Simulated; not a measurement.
# SnS: from ε₂ to the dielectric constant ε∞

SnS (space group Pnma, No. 62), a = 11.200 Å, b = 3.987 Å and c = 4.334 Å. The program computed the response with PBE and spin–orbit coupling, from independent transitions between the bands, on a mesh of 4 × 6 × 6 k-points, with Gaussian lines of 0.17 eV full width. The field points along the crystal's 4.33 Å period.

All transitions between bands add to the electrons' share of the dielectric constant, ε∞, each weighted by the inverse of its energy.

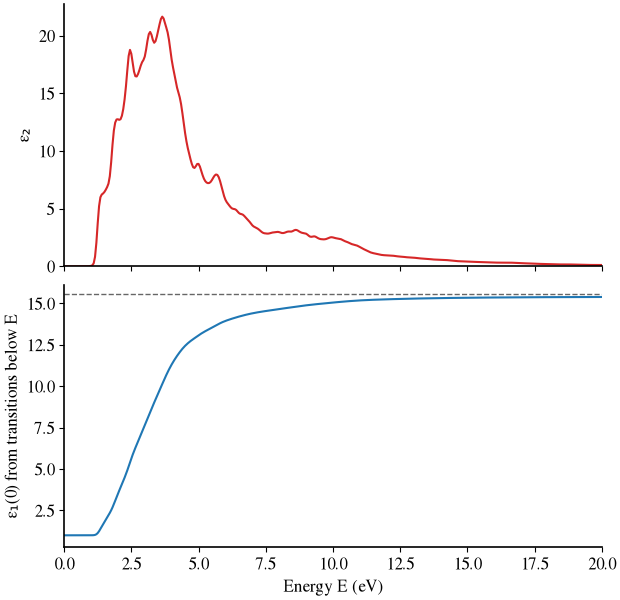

The lower curve adds up the transitions by ε₁(0) = 1 + (2/π) ∫ ε₂(E)/E dE, from zero to the energy on the axis. The dashed line marks where the run's own curve of ε₁ starts, 15.57. Half of what exceeds 1 is reached at 3.2 eV; transitions above 8 eV add 0.90. The integral ends at 15.39, so a small part comes from transitions beyond the plot. Weighted with E instead of 1/E, the same integral counts electrons: up to 20 eV it comes to 9.0 electrons for each SnS.

Local fields, left out here, as a rule lower ε∞. PBE as a rule gives too small a gap, and with it too large a dielectric constant.

Cost of the run (SCF and optical response, PBE, spin-orbit, SnS, 8 atoms, k-mesh 2×6×5, cutoff 420 eV, dense mesh 4×6×6): 28 min of wall time on 8 threads of Arm Neoverse V1, shared host.
